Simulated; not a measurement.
**ZrSn2: single-point calculation**

System: ZrSn2 (Fddd, 6 atoms in the cell).
Method: DFT, PBE, plane waves, PAW, no spin polarisation.

The structure derives from a Materials Project entry. Figures and captions count atoms from 1; the log counts them from 0 in places.

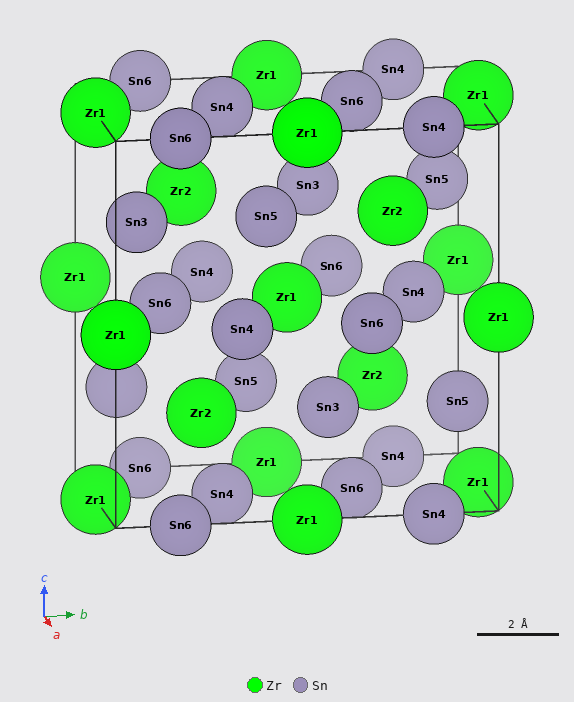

Figure 1. The structure as given in the input (spheres-only view of the cell 4 times as large as that of the calculation, set on its symmetry axes, seen slightly off an axis; atoms are numbered from 1 in the order of the input).

The input
```yaml
crystal:
  lattice:
    - [0.0, 4.83090615, 4.97110963]
    - [2.85244732, 0.0, 4.97110963]
    - [2.85244732, 4.83090615, 0.0]
  atoms:
    - { symbol: Zr, position: [0.5, 0.5, 0.5] }
    - { symbol: Zr, position: [0.75, 0.75, 0.75] }
    - { symbol: Sn, position: [0.08075491, 0.41924509, 0.08075491] }
    - { symbol: Sn, position: [0.83075491, 0.16924509, 0.83075491] }
    - { symbol: Sn, position: [0.41924509, 0.08075491, 0.41924509] }
    - { symbol: Sn, position: [0.16924509, 0.83075491, 0.16924509] }
basis:
  ecutwfc: 420
kpoints:
  mp_grid: { grid: [4, 4, 4] }
hamiltonian:
  xc: pbe
scf:
  occupations: { method: gaussian, width: 0.1 }
output:
  forces: true
  stress: true
  eigenvalues: true
```

Hardware: 1 thread of Intel Xeon @ 2.50GHz (Skylake/Cascade Lake), 189 GiB of memory available, shared host.

Command:
```bash
dft run input.yaml --threads 1 --pin off --max-ram 2560MiB --backend cpu --events-out ev --progress --plain --runs-dir out
```

The program's output
```
Engine: dft, x86_64-unknown-linux-gnu
Pseudopotentials: kind: paw
Pseudopotential: Zr, paw, valence charge 12, recommended cutoff 420 eV (normal), Zr.paw
Pseudopotential: Sn, paw, valence charge 14, recommended cutoff 420 eV (normal), Sn.paw
Functional definition: PBE
  parameter kappa = 0.804
  parameter beta = 0.06672455060314922
  exchange = pbe_x(kappa = kappa, mu = beta*pi^2/3)
  correlation = pbe_c(beta = beta)
Crystal: 6 atoms, lattice volume = 137.003 Å³
Basis set: ecut = 420 eV, 2685 PW (Γ), exchange–correlation on 96×80×80 points (8 copies of the dense FFT grid, shifted against one another)
Bands: 48, of which v1, the nominal top of the filled ones, is band 40 counted from 1 (39 counted from 0)
Symmetry: 8 space group operations
Space group: Fddd (ITA 70), of the structure as read, at distance tolerance 5.2e-5 Å
k-points: 18 of 64
Non-local potential: Zr, projectors of the file, l = 0: 3, l = 1: 2, l = 2: 2, l = 3: 2
Non-local potential: Sn, projectors of the file, l = 0: 2, l = 1: 2, l = 2: 2, l = 3: 2
PAW form: soft (Blöchl's): semilocal exchange-correlation on the pseudo side does not see the compensation charge
PAW one-centre angular grid: Zr, 590 points (default); XC on 64 Gauss nodes
PAW one-centre angular grid: Sn, 590 points (default); XC on 64 Gauss nodes
Initial density: superposition of atomic densities (neutral atoms: chi_scale 0, normalization atom), corrected by the library's trained network
Initial wavefunctions: pseudopotential atomic-orbital guess
Functional: x = pbe(κ = 0.804, μ = 0.2195149727645171), c = pbe(β = 0.06672455060314922)
SCF iter   1: F=—  HF=-32467.152822 eV  |F-HF|=—  |Δ(HF+E_count)|=         —  Δρ=2.84e-3  dr2=1.38e-2  ethr=1.77e-3  ⟨swp⟩=6.3  Hψ=3314  notcnv=0
preconditioner: auto → Resta (q_TF=auto, 2.494 Å⁻¹)  ε∞=3.2  [insulator: Δε(μ)=0.182 eV  Ē_g=18.767 eV  σ=0.100 eV  W_gap=0.69  n_scr=34 (ndim 8)  ℏωp=27.7 eV  f_vac=0.000  D(μ)=0.80/eV (n_scr^D=0)  ε∞_Penn≈3.2]
SCF iter   2: F=—  HF=-32467.152032 eV  |F-HF|=—  |Δ(HF+E_count)|=   7.90e-4  Δρ=1.54e-3  dr2=2.88e-3  ethr=1.72e-5  ⟨swp⟩=2.0  Hψ=1170  notcnv=0  defer=1
SCF iter   3: F=—  HF=-32467.152136 eV  |F-HF|=—  |Δ(HF+E_count)|=   1.04e-4  Δρ=2.74e-4  dr2=7.54e-5  ethr=3.60e-6  ⟨swp⟩=2.0  Hψ=997  notcnv=0
automatic band count: iteration 3 solves 47 bands in place of 48: the levels show a gap, and the empty bands left out lie too high to hold charge; the band table lists the bands solved (type scf.n_extra_bands for more)
SCF iter   4: F=—  HF=-32467.152171 eV  |F-HF|=—  |Δ(HF+E_count)|=   3.50e-5  Δρ=3.83e-5  dr2=1.70e-6  ethr=9.42e-8  ⟨swp⟩=2.1  Hψ=1491  notcnv=0
SCF iter   5: F=—  HF=-32467.152171 eV  |F-HF|=—  |Δ(HF+E_count)|=   1.11e-7  Δρ=1.13e-5  dr2=1.31e-7  ethr=2.13e-9  ⟨swp⟩=2.0  Hψ=1455  notcnv=0
SCF iter   6: F=-32467.152171 eV  HF=-32467.152171 eV  |F-HF|=1.73e-9  |Δ(HF+E_count)|=   2.82e-8  Δρ=2.04e-6  dr2=3.28e-9  ethr=1.25e-10  ⟨swp⟩=8.4  Hψ=3174  notcnv=0
SCF 1 converged in 6 iterations: F = -32467.152171 eV  dr2 = 3.28e-9
  greatest PAW one-centre occupation: 0.996 electrons in one spin orbital (limit 2), on the Zr atom at site 1 (counted from 0), in its partial waves of l = 0
```

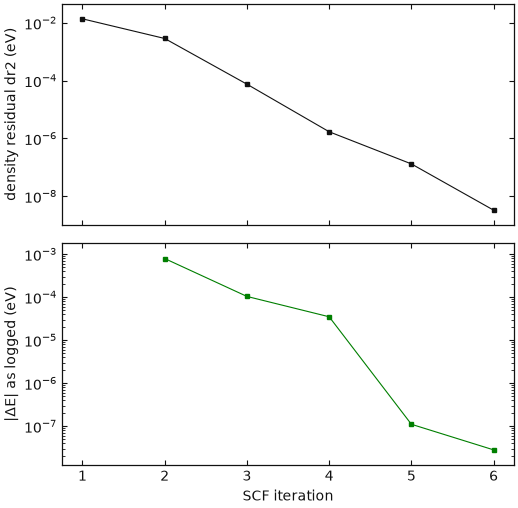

Figure 2. Convergence of the self-consistent field: density residual dr2 and size of the energy change against the SCF iteration. The residual falls at every step.

```
SCF converged after 6 iterations
Free energy (F): -32467.152171 eV
Harris-Foulkes:  -32467.152171 eV  (|F-HF|=1.73e-9)
Internal energy: -32467.148172 eV  (E = F + TS)
E sigma→0 (E₀):  -32467.150172 eV
Entropy (-TS):   -0.003999 eV (-0.666 meV/atom)
Fermi energy:    13.650298 eV
--- Per-component energies (eV) ---
  E_band       = -370.867980
  E_kinetic    = 1418.221196
  E_local      = -4105.901390  (includes V_loc(G=0)·N_el)
  E_nonlocal   = 32.390196
  E_hartree    = 2323.277300
  E_xc         = -1855.065115
  E_vxc        = -769.109496  (∫ρ·V_xc dr)
  E_paw        = -22460.415751  (= ΣΔE_a)
  E_vpaw       = -1593.023542  (= ΣTr[D̂ρ^β])
  E_aug_tail   = 0.000047  (compensation charges beyond the density's cutoff)
  E_ewald      = -7819.654655
  E_smearing   = -0.003999  (= −TS)
  E_closure    = -0.000000  (closes the sum)
  Σ components = -32467.152171   (vs F -32467.152171, Δ=0.00e0)
--- Forces (eV/Å), atoms counted from 1 ---
  atom   1  Zr     0.00000000     0.00000000     0.00000000
  atom   2  Zr     0.00000000     0.00000000     0.00000000
  atom   3  Sn     0.00000000    -0.03181334     0.00000000
  atom   4  Sn     0.00000000    -0.03181334     0.00000000
  atom   5  Sn     0.00000000     0.03181334     0.00000000
  atom   6  Sn     0.00000000     0.03181334     0.00000000
  max |Σ_I F_I| component: 6.94e-18 eV/Å
--- Stress (GPa, compression-positive) ---
        0.416019       0.000000       0.000000
        0.000000       1.263529       0.000000
        0.000000       0.000000       1.620398
  P = ⅓ Tr σ = 1.1000 GPa (11.000 kbar)
--- Band table (eV; the first three rows and the last of 18) ---
  k-point 0: bands = ["-35.3408", "-35.3278", "-13.4576", "-13.4192", "-13.4164", "-13.4040", "-13.3664", "-13.3301", "-7.7653", "-7.7248", "-7.6882", "-7.6366", "-7.6076", "-7.6032", "-7.5997", "-7.5788", "-7.5749", "-7.5598", "-7.5523", "-7.5299", "-7.5247", "-7.5084", "-7.5072", "-7.5013", "-7.4819", "-7.4800", "-7.4676", "-7.3943", "2.7311", "7.0093", "7.4661", "9.0924", "9.3804", "9.8398", "10.4477", "11.4794", "11.8180", "12.1215", "12.2368", "12.4556", "12.6891", "15.5314", "15.9699", "16.1405", "16.8227", "16.8779", "16.9681"]
  k-point 1: bands = ["-35.3394", "-35.3291", "-13.4582", "-13.4245", "-13.4217", "-13.3957", "-13.3691", "-13.3325", "-7.7608", "-7.7361", "-7.6804", "-7.6508", "-7.6319", "-7.6187", "-7.5926", "-7.5854", "-7.5752", "-7.5609", "-7.5416", "-7.5299", "-7.5145", "-7.5089", "-7.4969", "-7.4924", "-7.4757", "-7.4723", "-7.4480", "-7.4071", "3.2395", "6.5917", "6.6822", "8.0203", "9.7916", "10.3155", "10.9634", "11.3220", "11.8900", "12.4476", "12.5182", "12.6521", "13.3275", "14.8319", "15.6322", "15.9575", "16.2028", "16.3818", "16.7908"]
  k-point 2: bands = ["-35.3374", "-35.3310", "-13.4559", "-13.4365", "-13.4250", "-13.3840", "-13.3717", "-13.3363", "-7.7452", "-7.7349", "-7.7169", "-7.6660", "-7.6337", "-7.6317", "-7.5943", "-7.5931", "-7.5605", "-7.5520", "-7.5512", "-7.5195", "-7.5121", "-7.5089", "-7.4894", "-7.4690", "-7.4679", "-7.4575", "-7.4495", "-7.4201", "4.3012", "5.1767", "6.3287", "7.9006", "9.6442", "9.7561", "11.3118", "11.5859", "11.9124", "12.5035", "13.4932", "13.8386", "14.4092", "14.9846", "15.0887", "15.4812", "15.5427", "15.8207", "16.2352"]
  k-point 17: bands = ["-35.3341", "-35.3341", "-13.4326", "-13.4326", "-13.4248", "-13.4248", "-13.3543", "-13.3543", "-7.7500", "-7.7500", "-7.6764", "-7.6764", "-7.6103", "-7.6103", "-7.5700", "-7.5700", "-7.5516", "-7.5516", "-7.5483", "-7.5483", "-7.5083", "-7.5083", "-7.4811", "-7.4811", "-7.4765", "-7.4765", "-7.4468", "-7.4468", "4.2990", "4.2990", "8.2223", "8.2223", "9.5288", "9.5288", "11.0384", "11.0384", "12.2178", "12.2178", "12.7890", "12.7890", "14.4759", "14.4759", "16.4417", "16.4417", "16.4707", "16.4707", "16.9480"]
```

Key numbers

```json
{"quantity": "outcome", "value": "converged"}
{"quantity": "space group (tolerance 0.01 Å)", "value": "Fddd (70)"}
{"quantity": "electrons treated", "value": "80"}
{"quantity": "free energy", "value": "−32467.1522 eV"}
{"quantity": "Fermi energy", "value": "13.650 eV"}
{"quantity": "gap on the k-point mesh", "value": "none (metallic)"}
{"quantity": "pressure", "value": "1.10 GPa"}
{"quantity": "largest force (length of the vector)", "value": "0.032 eV/Å"}
{"quantity": "wall time", "value": "15 s"}
{"quantity": "peak memory", "value": "0.47 GiB"}
```

Notes

These settings are looser than, or depart from, a standard set-up, so the numbers are not reference values for this system. The k-point mesh is coarse (a preliminary or cheap run), so energies and forces are approximate.
